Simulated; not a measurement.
# AlN (F-43m): Sr_Al, q = 0

One charge state (0) of a substitutional impurity in AlN (F-43m), run in a cell of 54 host atoms with 1 Al taken out and 1 Sr put in.

Method: plane-wave PAW DFT, r2SCAN; relaxation and single points of a defect supercell.

## 1. The starting structure

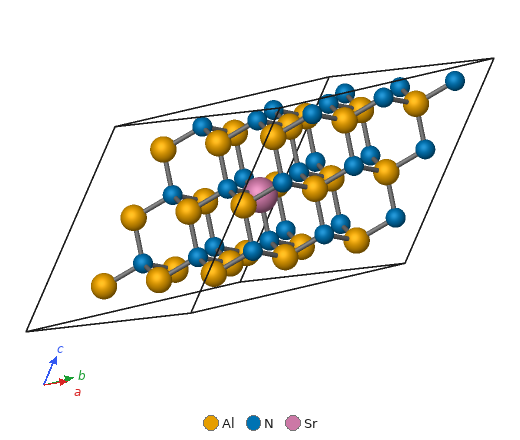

The cell as given, from a free direction (aluminium orange, nitrogen blue, strontium pink).

The cell holds 54 atoms: 26 Al, 27 N and 1 Sr. Cell: a = 9.269 Å, b = 9.269 Å, c = 9.269 Å, α = 60.0°, β = 60.0°, γ = 60.0°. It derives from AlN (space group F-43m). Nearest the centre at fractional (0.333, 0.667, 0.667): Sr35 at 0.00 Å, N34 at 1.89 Å, N30 at 1.89 Å, N18 at 1.89 Å, N36 at 1.89 Å, Al23 at 3.09 Å, Al31 at 3.09 Å, Al5 at 3.09 Å.

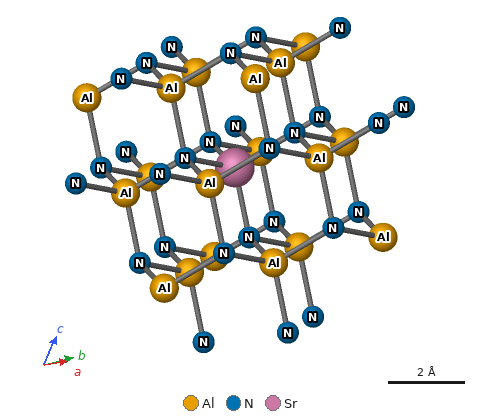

The atoms within 5 Å of the centre.

Structure file:

```xyz
54
Lattice="0.0000 6.5542 6.5542 6.5542 0.0000 6.5542 6.5542 6.5542 0.0000" Properties=species:S:1:pos:R:3 pbc="T T T"
Al    0.0000    0.0000    0.0000
N     1.0924    1.0924    1.0924
Al    2.1847    2.1847    0.0000
N     3.2771    3.2771    1.0924
Al    4.3695    4.3695    0.0000
N     5.4618    5.4618    1.0924
Al    2.1847    0.0000    2.1847
N     3.2771    1.0924    3.2771
Al    4.3695    2.1847    2.1847
N     5.4618    3.2771    3.2771
Al    6.5542    4.3695    2.1847
N     7.6466    5.4618    3.2771
Al    4.3695    0.0000    4.3695
N     5.4618    1.0924    5.4618
Al    6.5542    2.1847    4.3695
N     7.6466    3.2771    5.4618
Al    8.7389    4.3695    4.3695
N     9.8313    5.4618    5.4618
Al    0.0000    2.1847    2.1847
N     1.0924    3.2771    3.2771
Al    2.1847    4.3695    2.1847
N     3.2771    5.4618    3.2771
Al    4.3695    6.5542    2.1847
N     5.4618    7.6466    3.2771
Al    2.1847    2.1847    4.3695
N     3.2771    3.2771    5.4618
Al    4.3695    4.3695    4.3695
N     5.4618    5.4618    5.4618
Al    6.5542    6.5542    4.3695
N     7.6466    7.6466    5.4618
Al    4.3695    2.1847    6.5542
N     5.4618    3.2771    7.6466
Al    6.5542    4.3695    6.5542
N     7.6466    5.4618    7.6466
Sr    8.7389    6.5542    6.5542
N     9.8313    7.6466    7.6466
Al    0.0000    4.3695    4.3695
N     1.0924    5.4618    5.4618
Al    2.1847    6.5542    4.3695
N     3.2771    7.6466    5.4618
Al    4.3695    8.7389    4.3695
N     5.4618    9.8313    5.4618
Al    2.1847    4.3695    6.5542
N     3.2771    5.4618    7.6466
Al    4.3695    6.5542    6.5542
N     5.4618    7.6466    7.6466
Al    6.5542    8.7389    6.5542
N     7.6466    9.8313    7.6466
Al    4.3695    4.3695    8.7389
N     5.4618    5.4618    9.8313
Al    6.5542    6.5542    8.7389
N     7.6466    7.6466    9.8313
Al    8.7389    8.7389    8.7389
N     9.8313    9.8313    9.8313
```

The host's dielectric constants go in as inputs: 4.64 for the electrons alone, 8.51 with the ions, computed on the host (DFPT, PBEsol, on the r2SCAN cell), and a cell off the functional's own equilibrium shifts the ionic part.

The cell's shortest repeat is 9.3 Å.

Spin is on, and the cell's moment is fixed at 1 μB.

## 2. Relaxing the atoms, r2SCAN

Each atom starts 0.05 Å or so off its site in a random direction: a symmetric start keeps its symmetry, and would miss off-centre moves and Jahn–Teller distortions. Forces are taken at one point at (¼, ¼, ¼). The electron count is odd, so at least one spin is unpaired; this run locks the moment at 1 μB.

q0_M1.relax/input.yaml reads:

```yaml
crystal:
  lattice:
    - [0.0, 6.55418986, 6.55418986]
    - [6.55418986, 0.0, 6.55418986]
    - [6.55418986, 6.55418986, 0.0]
  atoms:
    - { symbol: Al, position: [0.0, 0.0, 0.0] }
    - { symbol: "N", position: [0.08333333, 0.08333333, 0.08333333] }
    - { symbol: Al, position: [0.0, 0.0, 0.33333333] }
    - { symbol: "N", position: [0.08333333, 0.08333333, 0.41666667] }
    - { symbol: Al, position: [0.0, 0.0, 0.66666667] }
    - { symbol: "N", position: [0.08333333, 0.08333333, 0.75] }
    - { symbol: Al, position: [0.0, 0.33333333, 0.0] }
    - { symbol: "N", position: [0.08333333, 0.41666667, 0.08333333] }
    - { symbol: Al, position: [0.0, 0.33333333, 0.33333333] }
    - { symbol: "N", position: [0.08333333, 0.41666667, 0.41666667] }
    - { symbol: Al, position: [0.0, 0.33333333, 0.66666667] }
    - { symbol: "N", position: [0.08333333, 0.41666667, 0.75] }
    - { symbol: Al, position: [0.0, 0.66666667, 0.0] }
    - { symbol: "N", position: [0.08333333, 0.75, 0.08333333] }
    - { symbol: Al, position: [0.0, 0.66666667, 0.33333333] }
    - { symbol: "N", position: [0.08333333, 0.75, 0.41666667] }
    - { symbol: Al, position: [0.0, 0.66666667, 0.66666667] }
    - { symbol: "N", position: [0.08333333, 0.75, 0.75] }
    - { symbol: Al, position: [0.33333333, 0.0, 0.0] }
    - { symbol: "N", position: [0.41666667, 0.08333333, 0.08333333] }
    - { symbol: Al, position: [0.33333333, 0.0, 0.33333333] }
    - { symbol: "N", position: [0.41666667, 0.08333333, 0.41666667] }
    - { symbol: Al, position: [0.33333333, 0.0, 0.66666667] }
    - { symbol: "N", position: [0.41666667, 0.08333333, 0.75] }
    - { symbol: Al, position: [0.33333333, 0.33333333, 0.0] }
    - { symbol: "N", position: [0.41666667, 0.41666667, 0.08333333] }
    - { symbol: Al, position: [0.33333333, 0.33333333, 0.33333333] }
    - { symbol: "N", position: [0.41666667, 0.41666667, 0.41666667] }
    - { symbol: Al, position: [0.33333333, 0.33333333, 0.66666667] }
    - { symbol: "N", position: [0.41666667, 0.41666667, 0.75] }
    - { symbol: Al, position: [0.33333333, 0.66666667, 0.0] }
    - { symbol: "N", position: [0.41666667, 0.75, 0.08333333] }
    - { symbol: Al, position: [0.33333333, 0.66666667, 0.33333333] }
    - { symbol: "N", position: [0.41666667, 0.75, 0.41666667] }
    - { symbol: Sr, position: [0.33333333, 0.66666667, 0.66666667] }
    - { symbol: "N", position: [0.41666667, 0.75, 0.75] }
    - { symbol: Al, position: [0.66666667, 0.0, 0.0] }
    - { symbol: "N", position: [0.75, 0.08333333, 0.08333333] }
    - { symbol: Al, position: [0.66666667, 0.0, 0.33333333] }
    - { symbol: "N", position: [0.75, 0.08333333, 0.41666667] }
    - { symbol: Al, position: [0.66666667, 0.0, 0.66666667] }
    - { symbol: "N", position: [0.75, 0.08333333, 0.75] }
    - { symbol: Al, position: [0.66666667, 0.33333333, 0.0] }
    - { symbol: "N", position: [0.75, 0.41666667, 0.08333333] }
    - { symbol: Al, position: [0.66666667, 0.33333333, 0.33333333] }
    - { symbol: "N", position: [0.75, 0.41666667, 0.41666667] }
    - { symbol: Al, position: [0.66666667, 0.33333333, 0.66666667] }
    - { symbol: "N", position: [0.75, 0.41666667, 0.75] }
    - { symbol: Al, position: [0.66666667, 0.66666667, 0.0] }
    - { symbol: "N", position: [0.75, 0.75, 0.08333333] }
    - { symbol: Al, position: [0.66666667, 0.66666667, 0.33333333] }
    - { symbol: "N", position: [0.75, 0.75, 0.41666667] }
    - { symbol: Al, position: [0.66666667, 0.66666667, 0.66666667] }
    - { symbol: "N", position: [0.75, 0.75, 0.75] }
  host:
    repeats: [3, 3, 3]
    atoms:
      - { symbol: Al, position: [0.0, 0.0, 0.0] }
      - { symbol: "N", position: [0.25, 0.25, 0.25] }
basis:
  ecutwfc: 500
  xc_grid: 2
hamiltonian:
  xc: r2scan
  pseudopotentials: { kind: paw, paw: { folder: soft_1 } }
kpoints:
  mp_grid: { grid: [1, 1, 1], shift: [0.25, 0.25, 0.25] }
magnetization:
  spin_polarized: true
  initial_magnetization: 1
  spin_locking: { lock_magnetization: hard }
scf:
  occupations: { method: fixed }
  max_iter: 80
output:
  forces: true
  charged_corrections:
    epsilon: 4.64
    static_epsilon: 8.51
    defect_position: [0.333333, 0.666667, 0.666667]
relax:
  f_tol: 0.02
  max_steps: 80
  random_displacement: { amplitude: 0.05, seed: 4005 }
checkpoint:
  write: "../q0_M1.relax.run"
  compress: false
  write_wavefunctions: true
  write_every: 100000
```

Started as:

```bash
$ dft run input.yaml --threads 4 --pin off --max-ram 7536MiB --backend cpu --events-out ev --progress --plain --runs-dir out
```

Numbers of over 12 decimals in the logs are rounded to 6 here.

The program printed:

```text
[... repeated set-up lines and file paths are left out, and long positions are rounded to six places ...]
Warning: This run holds its total moment fixed (magnetization.spin_locking.lock_magnetization: hard) and mixes its density by anderson or broyden (scf.mixing.algorithm, typed or taken by auto). [...]
Engine: dft, aarch64-unknown-linux-gnu
Pseudopotentials: kind: paw
Pseudopotential: Al, paw, valence charge 3, recommended cutoff 500 eV (meta_gga), soft_1/Al.paw
Pseudopotential: N, paw, valence charge 5, recommended cutoff 500 eV (meta_gga), soft_1/N.paw
Pseudopotential: Sr, paw, valence charge 10, recommended cutoff 500 eV (meta_gga), soft_1/Sr.paw
Functional definition: r2SCAN
  parameter k0 = 0.174
  parameter k1 = 0.065
  parameter a1 = 4.9479
  exchange = r2scan_x(k0 = k0, k1 = k1, a1 = a1)
  correlation = r2scan_c
Crystal: 54 atoms, lattice volume = 563.102 Å³
Basis set: ecut = 500 eV, 14331 PW (Γ), exchange–correlation on 144×144×144 points (8 copies of the dense FFT grid, shifted against one another)
Bands: 166, of which v1, the nominal top of the filled ones, is band 112 counted from 1 (111 counted from 0)
Symmetry: 1 space group operations
k-points: 1
Non-local potential: Al, projectors of the file, l = 0: 2, l = 1: 2, l = 2: 1
Non-local potential: N, projectors of the file, l = 0: 2, l = 1: 2, l = 2: 1
Non-local potential: Sr, projectors of the file, l = 0: 3, l = 1: 2, l = 2: 2
PAW form: soft (Blöchl's): semilocal exchange-correlation on the pseudo side does not see the compensation charge
PAW frozen core: Al, regenerated for the run's functional (the file was generated under x = pbe(κ = 0.804, μ = 0.219515), c = pbe(β = 0.066725))
PAW frozen core: N, regenerated for the run's functional (the file was generated under x = pbe(κ = 0.804, μ = 0.219515), c = pbe(β = 0.066725))
PAW frozen core: Sr, regenerated for the run's functional (the file was generated under x = pbe(κ = 0.804, μ = 0.219515), c = pbe(β = 0.066725))
PAW one-centre angular grid: Al, 302 points (default); XC on 160 Gauss nodes
PAW one-centre angular grid: N, 302 points (default); XC on 160 Gauss nodes
PAW one-centre angular grid: Sr, 302 points (default); XC on 160 Gauss nodes
Initial density: superposition of atomic densities (chi_scale 0.1, normalization cell, long waves kept (reshape's long-wave potential 0.17 eV rms))
Starting moments: Σ|m| = 1 μB on 54 of 54 sites
Initial wavefunctions: pseudopotential atomic-orbital guess
Functional: x = r2scan, c = r2scan; τ floored in thin density (d = 2e-4 eV/Å³)
SCF iter   1: F=—  HF=-28101.642710 eV  |F-HF|=—  |Δ(HF+E_count)|=         —  Δρ=6.96e-2 (↑6.96e-2 ↓6.87e-2)  dr2=1.53e2  dr2_τ=3.95e0  dr2_m=1.19e-1  M=1.000 μB ∫|m|=1.011 μB  β_m=1.20  ethr=3.10e-3  ⟨swp⟩=7.0  Hψ=1314  notcnv=0  defer=102
preconditioner: auto → Resta (q_TF=auto, 2.338 Å⁻¹)  ε∞=3.3  [insulator: Δε(μ)=0.138 eV  Ē_g=15.364 eV  n_scr=112 (ndim 8)  ℏωp=23.3 eV  f_vac=0.000  ε∞_Penn≈3.3]
spin=Collinear: Resta preconditioning applied to the charge; magnetization (m = ρ↑ − ρ↓) channel mixes plain (no charge-response kernel on spin).
SCF iter   2: F=—  HF=-28071.327498 eV  |F-HF|=—  |Δ(HF+E_count)|=    3.03e1  Δρ=3.68e-2 (↑3.68e-2 ↓3.63e-2)  dr2=4.74e1  dr2_τ=2.86e-1  dr2_m=4.83e-3  M=1.000 μB ∫|m|=1.182 μB  β_m=1.20  ethr=3.10e-3  ⟨swp⟩=3.5  Hψ=592  notcnv=0  defer=103  κ⁻¹=1.0e0(r=1)
SCF iter   3: F=—  HF=-28065.472231 eV  |F-HF|=—  |Δ(HF+E_count)|=    5.86e0  Δρ=2.30e-2 (↑1.83e-2 ↓2.30e-2)  dr2=5.77e0  dr2_τ=1.03e-1  dr2_m=2.43e-1  M=1.000 μB ∫|m|=1.324 μB  β_m=1.20  ethr=3.10e-3  ⟨swp⟩=3.0  Hψ=589  notcnv=0  defer=100  κ⁻¹=9.4e-2(r=2)
SCF iter   4: F=—  HF=-28065.837959 eV  |F-HF|=—  |Δ(HF+E_count)|=   3.66e-1  Δρ=1.42e-2 (↑1.40e-2 ↓1.42e-2)  dr2=2.72e0  dr2_τ=3.25e-2  dr2_m=3.59e-3  M=1.000 μB ∫|m|=1.213 μB  β_m=1.20  ethr=2.59e-3  ⟨swp⟩=2.0  Hψ=543  notcnv=0  defer=103  κ⁻¹=1.4e-2(r=3)
SCF iter   5: F=—  HF=-28066.010663 eV  |F-HF|=—  |Δ(HF+E_count)|=   1.73e-1  Δρ=6.30e-3 (↑6.26e-3 ↓6.30e-3)  dr2=4.74e-1  dr2_τ=8.02e-3  dr2_m=5.00e-3  M=1.000 μB ∫|m|=1.232 μB  β_m=1.20  ethr=1.22e-3  ⟨swp⟩=2.5  Hψ=460  notcnv=0  defer=103  κ⁻¹=2.5e-3(r=4)
SCF iter   6: F=—  HF=-28066.080013 eV  |F-HF|=—  |Δ(HF+E_count)|=   6.94e-2  Δρ=2.84e-3 (↑2.37e-3 ↓2.84e-3)  dr2=9.44e-2  dr2_τ=1.42e-3  dr2_m=3.35e-3  M=1.000 μB ∫|m|=1.192 μB  β_m=1.20  ethr=2.12e-4  ⟨swp⟩=2.0  Hψ=404  notcnv=0  defer=105  κ⁻¹=9.5e-4(r=5)
SCF iter   7: F=—  HF=-28066.094571 eV  |F-HF|=—  |Δ(HF+E_count)|=   1.46e-2  Δρ=1.50e-3 (↑8.81e-4 ↓1.50e-3)  dr2=2.48e-2  dr2_τ=2.47e-4  dr2_m=1.29e-3  M=1.000 μB ∫|m|=1.170 μB  β_m=1.20  ethr=4.23e-5  ⟨swp⟩=2.5  Hψ=516  notcnv=0  defer=105  κ⁻¹=1.2e-4(r=6)
SCF iter   8: F=—  HF=-28066.094797 eV  |F-HF|=—  |Δ(HF+E_count)|=   2.26e-4  Δρ=8.35e-4 (↑7.53e-4 ↓8.35e-4)  dr2=9.68e-3  dr2_τ=8.67e-5  dr2_m=5.69e-5  M=1.000 μB ∫|m|=1.171 μB  β_m=1.20  ethr=1.11e-5  ⟨swp⟩=3.0  Hψ=462  notcnv=0  defer=105  κ⁻¹=6.8e-5(r=7)
SCF iter   9: F=—  HF=-28066.095572 eV  |F-HF|=—  |Δ(HF+E_count)|=   7.74e-4  Δρ=8.02e-4 (↑4.37e-4 ↓8.02e-4)  dr2=5.01e-3  dr2_τ=1.51e-4  dr2_m=1.05e-3  M=1.000 μB ∫|m|=1.170 μB  β_m=1.20  ethr=4.34e-6  ⟨swp⟩=2.0  Hψ=459  notcnv=0  defer=105  κ⁻¹=1.1e-5(r=8)
[...]
relax step   3: F+E_penalty+E_count = -28073.41927669 eV  Δ(F+E_penalty+E_count) = -2.085e0 eV  max|allowed force component| = 1.118e0 eV/Å  Δτ_max = 0.1996 Å  (10 SCF iters, dr2 threshold 1.00e-4 eV, accepted)
relax step   4: F+E_penalty+E_count = -28073.70956575 eV  Δ(F+E_penalty+E_count) = -2.903e-1 eV  max|allowed force component| = 2.083e-1 eV/Å  Δτ_max = 0.1556 Å  (7 SCF iters, dr2 threshold 1.00e-4 eV, accepted)
relax step   5: F+E_penalty+E_count = -28073.73406509 eV  Δ(F+E_penalty+E_count) = -2.450e-2 eV  max|allowed force component| = 1.150e-1 eV/Å  Δτ_max = 0.0348 Å  (8 SCF iters, dr2 threshold 2.71e-6 eV, accepted)
relax step   6: F+E_penalty+E_count = -28073.74684375 eV  Δ(F+E_penalty+E_count) = -1.278e-2 eV  max|allowed force component| = 3.772e-2 eV/Å  Δτ_max = 0.0504 Å  (9 SCF iters, dr2 threshold 8.26e-7 eV, accepted)
[...]
relax step   7: F+E_penalty+E_count = -28073.74839091 eV  Δ(F+E_penalty+E_count) = -1.547e-3 eV  max|allowed force component| = 1.940e-2 eV/Å  Δτ_max = 0.0121 Å  (9 SCF iters, accepted)
NSCF: frozen V_eff on 1 k-points
the band table was solved once a step of the walk had ended and its energy, with any forces and stress, was formed, with the checks that follow a solve (1996 applications of the Hamiltonian). They found nothing against the state; [...]
iter 1 solved again at ethr=1.22e-11 eV; its pass at ethr=3.10e-3 eV (dr2=2.73e-8 eV) is discarded
SCF iter   1: F=—  HF=-28073.748391 eV  |F-HF|=—  |Δ(HF+E_count)|=         —  Δρ=1.69e-6 (↑1.52e-6 ↓1.69e-6)  dr2=2.73e-8  dr2_τ=5.18e-10  dr2_m=7.35e-10  M=1.000 μB ∫|m|=1.183 μB  β_m=1.20  ethr=1.22e-11  ⟨swp⟩=1.0  Hψ=922  notcnv=0
SCF iter   2: F=-28073.748391 eV  HF=-28073.748391 eV  |F-HF|=9.16e-9  |Δ(HF+E_count)|=   8.87e-9  Δρ=1.19e-6 (↑1.13e-6 ↓1.19e-6)  dr2=1.50e-8  dr2_τ=2.23e-10  dr2_m=5.57e-11  M=1.000 μB ∫|m|=1.183 μB  ethr=1.22e-11  ⟨swp⟩=3.0  Hψ=750  notcnv=0
SCF 8 converged in 2 iterations: F = -28073.748391 eV  dr2 = 1.50e-8
NSCF: frozen V_eff on 1 k-points
the band table was solved once a step of the walk had ended and its energy, with any forces and stress, was formed, with the checks that follow a solve (1325 applications of the Hamiltonian). They found nothing against the state; [...]
SCF converged after 2 iterations
Stability not checked: this state was not tested for a lower state beside it, because the mixer in use, unlike msr1, does not test its closes by its own steps (another_mixer; see scf.mixing.algorithm and scf.lower_state_search)
Magnetization: 1.0000 μB (112.0000 up, 111.0000 down)
Absolute magnetization: 1.1834 μB (∫|ρ↑−ρ↓|, with the PAW one-centre terms)
Spin contamination: 0.0065 ħ² per cell (⟨S²⟩ above its minimum at these occupations)
Per-site moments (μB) at R_I (Å): [(1.5861529155067592e-5, 0.778869), (8.009671248492109e-5, 0.780527), (2.8176715720726554e-5, 0.779384), [... 51 left out ...]
Free energy (F): -28073.748391 eV
Harris-Foulkes:  -28073.748391 eV  (|F-HF|=9.16e-9)
Internal energy: -28073.748391 eV  (E = F + TS)
E sigma→0 (E₀):  -28073.748391 eV
Fermi energy:    7.917551 (↑ 7.741989, ↓ 7.917551) eV
--- Per-component energies (eV) ---
  E_band       = 296.737255
  E_kinetic    = 4501.680976
  E_local      = -6255.397037  (includes V_loc(G=0)·N_el)
  E_nonlocal   = 1405.916703
  E_hartree    = 2253.105643
  E_xc         = -2736.620184
  E_vxc        = -3330.507511  (∫ρ·V_xc dr)
  E_paw        = -18575.133849  (= ΣΔE_a)
  E_vpaw       = -708.506116  (= ΣTr[D̂ρ^β])
  E_aug_tail   = -0.000203  (compensation charges beyond the density's cutoff)
  E_vtau       = 177.339217  (kinetic-family band-sum trace: ∫τ·v_τ [+ j·A + Jᵃ·Aᵃ] dr)
  E_ewald      = -8664.793343
  E_core_change = -2.507096  (= ΣΔE_core)
  E_smearing   = -0.000000  (= −TS)
  E_closure    = -0.000000  (closes the sum)
  Σ components = -28073.748391   (vs F -28073.748391, Δ=0.00e0)
--- Forces (eV/Å), atoms counted from 1 ---
  atom   1  Al     0.00090923     0.00427406    -0.00024880
  atom   2  N     -0.00074310     0.00193109    -0.00112267
  [... 2 atoms left out ...]
  atom   5  Al    -0.01186895     0.00785403    -0.00928609
  [... 7 atoms left out ...]
  atom  13  Al    -0.01501517    -0.00714963     0.01179093
  [... 4 atoms left out ...]
  atom  18  N      0.01116415     0.00332788     0.00937198
  [... 4 atoms left out ...]
  atom  23  Al     0.01269952    -0.01351182     0.00286895
  [... 6 atoms left out ...]
  atom  30  N     -0.00823311     0.01100250    -0.00670482
  atom  31  Al     0.01280845    -0.00037843    -0.00971371
  [... 2 atoms left out ...]
  atom  34  N     -0.01404144    -0.00229173     0.01104160
  atom  35  Sr    -0.01362919    -0.00622000    -0.01776919
  atom  36  N     -0.00224723     0.00186701    -0.00222334
  [... 16 atoms left out ...]
  atom  53  Al    -0.00008809     0.01553120     0.01692325
  [... 1 atom left out ...]
  max |Σ_I F_I| component: 3.43e-2 eV/Å
--- Band table (eV) ---
  k-point 0 ↑: bands = ["-25.5096", "-9.1974", "-8.6206", "-8.3521", [... 158 left out ...] "18.6271", "18.6800", "18.6952", "18.8952"]
  k-point 0 ↓: bands = ["-25.4427", "-8.7000", "-8.5638", "-8.2873", [... 158 left out ...] "18.6369", "18.6937", "18.7010", "18.9047"]
--- Relaxed structure (7 steps of the walk, 7 accepted, 0 SCFs on fresh bases) ---
  F+E_penalty+E_count = -28073.74839091 eV   max|allowed force component| = 1.940e-2 eV/Å
  atoms:
    - { symbol: Al, position: [0.001490, -0.000965, -0.000427] }
    - { symbol: N, position: [0.084765, 0.082914, 0.083442] }
    [... 2 atoms left out ...]
    - { symbol: Al, position: [-0.010818, 0.014734, 0.665367] }
    [... 7 atoms left out ...]
    - { symbol: Al, position: [-0.011086, 0.664960, 0.015349] }
    [... 4 atoms left out ...]
    - { symbol: N, position: [0.010784, 0.775179, 0.775518] }
    [... 4 atoms left out ...]
    - { symbol: Al, position: [0.337821, -0.000837, 0.666881] }
    [... 6 atoms left out ...]
    - { symbol: N, position: [0.434763, 0.376888, 0.760636] }
    - { symbol: Al, position: [0.337773, 0.666221, -1.7448916040718743e-5] }
    [... 2 atoms left out ...]
    - { symbol: N, position: [0.434074, 0.759860, 0.378455] }
    - { symbol: Sr, position: [0.304502, 0.671077, 0.672875] }
    - { symbol: N, position: [0.428514, 0.759533, 0.760289] }
    [... 16 atoms left out ...]
    - { symbol: Al, position: [0.666285, 0.666408, 0.667012] }
    [... 1 atom left out ...]
```

It took 2.1 min on 4 threads of Arm Neoverse V2, shared host; peak memory 1.8 GiB; 8.3 min of CPU time.

[end of part 1 of 2]

[Logs are printed without paths, hosts, clocks, repeated set-up lines and the standing remarks that a program may print on its own settings, such as how far it seeks lower states.]

[Hosts, paths, dates, database ids (printed as entryN), source tags and the programs' standing remarks are cut or masked in the printed files.]

[A defect's name tells the site on which it was built; relaxed atoms can leave that site.]

[For some hosts the program warned that the k-mesh of the response run may be too coarse for force constants and the static dielectric constant; such warnings are not shown here.]
